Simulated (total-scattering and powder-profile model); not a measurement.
# Which structure has these distances?

The pair distribution function below belongs to a cubic compound of gallium and arsenic in the ratio 1 : 1. It was computed for X-rays, with data up to Q = 27 Å⁻¹. What is the structure, and how long is the edge of its cell?

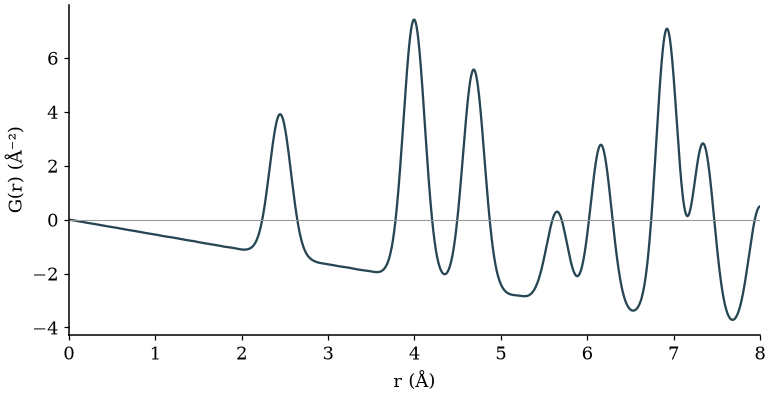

**Solution.** The first three peaks stand at 2.45 Å, 4.00 Å and 4.69 Å, in the ratio 1 : 1.63 : 1.91. For a compound AB the common cubic types give 1 : √2 : √3 (rock salt), 1 : 1.63 : 1.91 (zinc blende) and 1 : 1.15 : 1.63 (caesium chloride), so this is zinc blende. The edge is a = 4r₁/√3 = 5.66 Å; the structure of GaAs used for the curve has 5.654 Å.
